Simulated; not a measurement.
# AlF2H3O4Si: a spread of methods and bases, part 2 of 2

Gaussian basis; the settings change from run to run. Earlier steps stand in the parts before.

## (7) RPBE/aug-cc-pVTZ

This run has the search for lower states set to off.

Contents of in.yaml:

```yaml
crystal:
  periodic: [false, false, false]
  atoms:
    - {symbol: O, position_ang: [-0.484857, -0.586136, 0.836322]}
    - {symbol: Si, position_ang: [0.730405, -0.116090, -0.293672]}
    - {symbol: O, position_ang: [2.020670, 0.267916, 0.598525]}
    - {symbol: O, position_ang: [1.166400, -1.314265, -1.290733]}
    - {symbol: O, position_ang: [-0.213201, 1.021352, -0.899894]}
    - {symbol: Al, position_ang: [-1.594774, 0.861398, 0.180991]}
    - {symbol: F, position_ang: [-2.968857, 0.229139, -0.467607]}
    - {symbol: F, position_ang: [-1.774252, 1.935080, 1.415898]}
    - {symbol: H, position_ang: [-0.302430, -0.901129, 1.724053]}
    - {symbol: H, position_ang: [2.886849, 0.034561, 0.261495]}
    - {symbol: H, position_ang: [0.599447, -1.488728, -2.044679]}
basis:
  gaussian: {orbitals: aug-cc-pVTZ}
hamiltonian: {xc: {name: RPBE}}
scf: {lower_state_search: off}
output: {forces: true}
```

Run with:

```
dft run in.yaml --threads 4 --pin off --events-out ev --progress --plain --max-ram 11315MiB
```

Log, cut to the lines that bear on the results:

```text
Functional definition: RPBE
  name "RPBE"
  cite "Hammer, Hansen & Nørskov, Phys. Rev. B 59, 7413 (1999) doi:10.1103/PhysRevB.59.7413"
  cite "Perdew, Burke & Ernzerhof, Phys. Rev. Lett. 77, 3865 (1996) doi:10.1103/PhysRevLett.77.3865"
[...]
2166 factors; their error is unknown
[...]
mean field -28159.97499620 eV, -1034.8599935938 hartree, gradient 6.5e-6 eV, S^2 0.000000; 0 other end points of the search recorded, 0 dependent functions left out
[...]
reference -28159.97506130 eV, -1034.8599959861 hartree; 40, 40 occupied and 405, 405 virtual orbitals, 2166 factors
Total energy: -28159.97506130 eV, -1034.8599959861 hartree
Atom 0 at    -0.484857    -0.586136     0.836322 Å, force    -0.426577    -0.439060     0.329951 eV/Å
Atom 1 at     0.730405    -0.116090    -0.293672 Å, force     0.101148    -0.068909    -0.075260 eV/Å
Atom 2 at     2.020670     0.267916     0.598525 Å, force     0.572206     0.396906     0.800587 eV/Å
Atom 3 at     1.166400    -1.314265    -1.290733 Å, force     0.606252    -0.813192    -0.386632 eV/Å
Atom 4 at    -0.213201     1.021352    -0.899894 Å, force    -0.134967     0.969242    -0.922052 eV/Å
Atom 5 at    -1.594774     0.861398     0.180991 Å, force     0.101819    -0.008289    -0.046699 eV/Å
Atom 6 at    -2.968857     0.229139    -0.467607 Å, force    -0.928747    -0.405020    -0.444130 eV/Å
Atom 7 at    -1.774252     1.935080     1.415898 Å, force    -0.134381     0.743114     0.815331 eV/Å
Atom 8 at    -0.302430    -0.901129     1.724053 Å, force     0.075797    -0.174818     0.438934 eV/Å
Atom 9 at     2.886849     0.034561     0.261495 Å, force     0.426523    -0.103022    -0.142953 eV/Å
Atom 10 at     0.599447    -1.488728    -2.044679 Å, force    -0.259074    -0.096953    -0.367076 eV/Å
Dipole moment:     0.780565    -0.665378     0.001331 e Å
Checks for a lower state left out: stability, starts, cluster_reference, orbital_swaps, neighbouring_geometries, increment
```

Wall time 3.5 s (4 threads of Intel Xeon 6975P-C, shared host); peak memory 1.2 GiB.

Largest force 1.345 eV/Å, dipole 4.93 D.

## (8) SPW92/ANO-RCC-VTZP

This run has atoms shaken by 0.15 Å, high accuracy, the search for lower states set to light.

Contents of in.yaml:

```yaml
crystal:
  periodic: [false, false, false]
  atoms:
    - {symbol: O, position_ang: [-0.216307, -0.541192, 1.056383]}
    - {symbol: Si, position_ang: [0.836271, -0.111747, -0.359378]}
    - {symbol: O, position_ang: [2.057564, 0.366383, 0.569785]}
    - {symbol: O, position_ang: [1.040650, -1.374256, -0.992655]}
    - {symbol: O, position_ang: [-0.364234, 0.905835, -0.863851]}
    - {symbol: Al, position_ang: [-1.575319, 1.062305, 0.143915]}
    - {symbol: F, position_ang: [-2.678377, 0.159934, -0.208862]}
    - {symbol: F, position_ang: [-1.671101, 1.764789, 1.333698]}
    - {symbol: H, position_ang: [-0.231155, -0.836879, 1.677995]}
    - {symbol: H, position_ang: [2.858623, -0.158055, 0.334430]}
    - {symbol: H, position_ang: [0.822267, -1.640847, -2.190617]}
basis:
  gaussian: {orbitals: ANO-RCC-VTZP}
hamiltonian: {xc: {name: SPW92}}
accuracy: high
scf: {lower_state_search: light}
output: {forces: true}
```

Launched as before.

Log, cut to the lines that bear on the results:

```text
Functional definition: SPW92
  name "SPW92"
  cite "Dirac, Proc. Camb. Phil. Soc. 26, 376 (1930) doi:10.1017/S0305004100016108"
  cite "Slater, Phys. Rev. 81, 385 (1951) doi:10.1103/PhysRev.81.385"
  cite "Perdew & Wang, Phys. Rev. B 45, 13244 (1992) doi:10.1103/PhysRevB.45.13244"
[...]
5605 factors; integrals over basis functions are off by at most 3.0e-9 eV
[...]
mean field -28040.50209420 eV, -1030.4694454270 hartree, gradient 7.5e-8 eV, S^2 0.000000; 0 other end points of the search recorded, 0 dependent functions left out
[...]
reference -28040.50210169 eV, -1030.4694457022 hartree; 40, 40 occupied and 250, 250 virtual orbitals, 5605 factors
Total energy: -28040.50210169 eV, -1030.4694457022 hartree
Relativity: scalar
Atom 0 at    -0.216307    -0.541192     1.056383 Å, force     0.516512    18.638334   -38.971311 eV/Å
Atom 1 at     0.836271    -0.111747    -0.359378 Å, force    -6.251657     8.833890     8.520529 eV/Å
Atom 2 at     2.057564     0.366383     0.569785 Å, force     1.868698     0.204875    -0.895302 eV/Å
Atom 3 at     1.040650    -1.374256    -0.992655 Å, force     1.216754   -10.825805   -11.606647 eV/Å
Atom 4 at    -0.364234     0.905835    -0.863851 Å, force     5.725167    -0.213679    -3.639491 eV/Å
Atom 5 at    -1.575319     1.062305     0.143915 Å, force     4.948326    -4.956969    -7.841388 eV/Å
Atom 6 at    -2.678377     0.159934    -0.208862 Å, force    -7.323298    -5.085638    -2.454883 eV/Å
Atom 7 at    -1.671101     1.764789     1.333698 Å, force    -1.212254     9.280174    13.897696 eV/Å
Atom 8 at    -0.231155    -0.836879     1.677995 Å, force    -0.277595   -17.707538    37.007163 eV/Å
Atom 9 at     2.858623    -0.158055     0.334430 Å, force    -0.170080     0.558519     0.331343 eV/Å
Atom 10 at     0.822267    -1.640847    -2.190617 Å, force     0.959426     1.273837     5.652291 eV/Å
Dipole moment:     0.787793    -0.362074    -0.717983 e Å
```

Wall time 3 min (4 threads of Intel Xeon 6975P-C, shared host); peak memory 3.3 GiB.

Largest force 43.202 eV/Å, dipole 5.41 D.

## (9) PBE0/pcseg-2

Set apart from the defaults: multiplicity 3, D3(BJ) dispersion.

Contents of in.yaml:

```yaml
crystal:
  periodic: [false, false, false]
  atoms:
    - {symbol: O, position_ang: [-0.484857, -0.586136, 0.836322]}
    - {symbol: Si, position_ang: [0.730405, -0.116090, -0.293672]}
    - {symbol: O, position_ang: [2.020670, 0.267916, 0.598525]}
    - {symbol: O, position_ang: [1.166400, -1.314265, -1.290733]}
    - {symbol: O, position_ang: [-0.213201, 1.021352, -0.899894]}
    - {symbol: Al, position_ang: [-1.594774, 0.861398, 0.180991]}
    - {symbol: F, position_ang: [-2.968857, 0.229139, -0.467607]}
    - {symbol: F, position_ang: [-1.774252, 1.935080, 1.415898]}
    - {symbol: H, position_ang: [-0.302430, -0.901129, 1.724053]}
    - {symbol: H, position_ang: [2.886849, 0.034561, 0.261495]}
    - {symbol: H, position_ang: [0.599447, -1.488728, -2.044679]}
basis:
  gaussian: {orbitals: pcseg-2}
magnetization: {spin_polarized: true, initial_magnetization: 2}
hamiltonian: {xc: {name: PBE0}, dispersion: d3bj}
```

Same command.

Log:

```text
Functional definition: PBE0
  name "PBE0"
  cite "Adamo & Barone, J. Chem. Phys. 110, 6158 (1999) doi:10.1063/1.478522"
  cite "Perdew, Burke & Ernzerhof, Phys. Rev. Lett. 77, 3865 (1996) doi:10.1103/PhysRevLett.77.3865"
  parent pbe
  parameter a = 0.25
  parameter kappa = 0.804
  parameter beta = 0.06672455060314922
  exchange = (1 - a)*pbe_x(kappa = kappa, mu = beta*pi^2/3) + a*exact_x
  correlation = pbe_c(beta = beta)
1651 factors; their error is unknown
mean field evaluation 1: about -28121.5703 eV, gradient 6.8e1 eV
mean field evaluation 2: about -28100.5686 eV, gradient 1.0e2 eV
mean field evaluation 4: about -28135.5546 eV, gradient 1.4e1 eV
mean field evaluation 8: about -28136.3882 eV, gradient 1.0e0 eV
mean field evaluation 16: about -28136.5324 eV, gradient 4.3e-2 eV
mean field evaluation 32: about -28136.5324 eV, gradient 1.8e-4 eV
mean field -28136.53241551 eV, -1033.9984946433 hartree, gradient 2.2e-5 eV, S^2 2.007699; 6 other end points of the search recorded, 0 dependent functions left out
reference -28136.53246805 eV, -1033.9984965742 hartree; 41, 39 occupied and 249, 251 virtual orbitals, 1651 factors
Total energy: -28136.76115287 eV, -1034.0069005864 hartree
```

It took 17 s on 4 threads of Intel Xeon 6975P-C, shared host; peak memory 1.4 GiB.

⟨S²⟩ 2.008.

## (10) r2SCANh/cc-pVDZ

Options: atoms shaken by 0.15 Å, density fitting with cc-pVTZ-jkfit, the search for lower states set to full.

Contents of in.yaml:

```yaml
crystal:
  periodic: [false, false, false]
  atoms:
    - {symbol: O, position_ang: [-0.442505, -0.765949, 0.712819]}
    - {symbol: Si, position_ang: [0.725278, -0.033072, -0.374421]}
    - {symbol: O, position_ang: [1.872043, 0.145752, 0.552441]}
    - {symbol: O, position_ang: [0.996291, -1.618583, -1.114087]}
    - {symbol: O, position_ang: [-0.209775, 1.067737, -1.019436]}
    - {symbol: Al, position_ang: [-1.496917, 0.703152, -0.097355]}
    - {symbol: F, position_ang: [-2.931761, 0.045014, -0.766215]}
    - {symbol: F, position_ang: [-1.671384, 1.798780, 1.183265]}
    - {symbol: H, position_ang: [-0.561749, -0.894077, 1.718287]}
    - {symbol: H, position_ang: [2.710379, 0.165761, 0.189379]}
    - {symbol: H, position_ang: [0.655040, -1.388542, -2.221718]}
basis:
  gaussian: {orbitals: cc-pVDZ, fitting: {mean_field: cc-pVTZ-jkfit}}
hamiltonian: {xc: {name: r2SCANh}}
scf: {lower_state_search: full}
```

Same command.

Log, cut to the lines that bear on the results:

```text
Functional definition: r2SCANh
  name "r2SCANh"
  cite "Bursch, Neugebauer, Ehlert & Grimme, J. Chem. Phys. 156, 134105 (2022) doi:10.1063/5.0086040"
  cite "Furness, Kaplan, Ning, Perdew & Sun, J. Phys. Chem. Lett. 11, 8208 (2020) doi:10.1021/acs.jpclett.0c02405"
  cite "Furness, Kaplan, Ning, Perdew & Sun, J. Phys. Chem. Lett. 11, 9248 (2020) doi:10.1021/acs.jpclett.0c03077"
  parent r2scan
[...]
806 factors; integrals over basis functions are off by at most 1.6e-1 eV
[...]
mean field -28145.25046660 eV, -1034.3188771115 hartree, gradient 4.6e-5 eV, S^2 0.000000; 0 other end points of the search recorded, 0 dependent functions left out
reference -28145.25048107 eV, -1034.3188776433 hartree; 40, 40 occupied and 95, 95 virtual orbitals, 806 factors
Total energy: -28145.25048107 eV, -1034.3188776433 hartree
```

Wall time 1.6 s (4 threads of Intel Xeon 6975P-C, shared host).

## (11) The runs in one table

```tsv
level	charge	multiplicity	geometry	functions	energy (eV)	time
B97/pcseg-2	0	1	relaxed, point charge	290	-28157.322	6.5 s
BHLYP/def2-mTZVPP	0	1	shaken	208	-28157.522	13 s
r2SCAN/ANO-RCC-VTZP	0	1	relaxed	290	-28196.635	7 s
B97/ANO-RCC-VTZP	0	1	relaxed	290	-28196.937	9 s
wB97/def2-TZVP	-1	2	shaken	278	-28158.782	13 s
RPBE/aug-cc-pVTZ	0	1	relaxed	445	-28159.975	3.5 s
SPW92/ANO-RCC-VTZP	0	1	shaken	290	-28040.502	3 min
PBE0/pcseg-2	0	3	relaxed	290	-28136.761	17 s
r2SCANh/cc-pVDZ	0	1	shaken	135	-28145.250	1.6 s
```

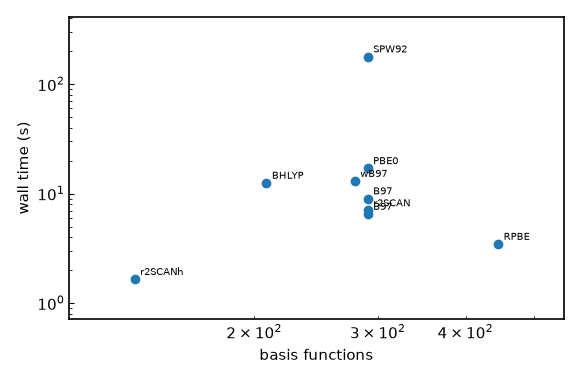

Wall time against the number of basis functions (shared host).

## (12) Outcome

The summary covers parts 1 to 2.

| quantity | value |
| --- | --- |
| runs | 9 |
| quickest | r2SCANh/cc-pVDZ, 1.6 s |
| slowest | SPW92/ANO-RCC-VTZP, 3 min |
| spread of total energies, same state and geometry | 37.0 eV |

In words: SPW92/ANO-RCC-VTZP took 108 times as long as r2SCANh/cc-pVDZ. The jobs differ in tasks and options as well as level. Total energies at one charge and spin differ by 37 eV between levels, so only differences within one level mean anything. Some of these runs are scalar-relativistic and others not, which shifts the totals of all-electron atoms past neon by several eV an atom and more; core potentials, where a basis has them, take the core out of the total altogether. At the PBE0-D4/def2-TZVP geometry and in the same state, the sound runs without point charges leave forces up to 1.34 eV/Å (RPBE/aug-cc-pVTZ), against 43.2 eV/Å where the atoms were moved.
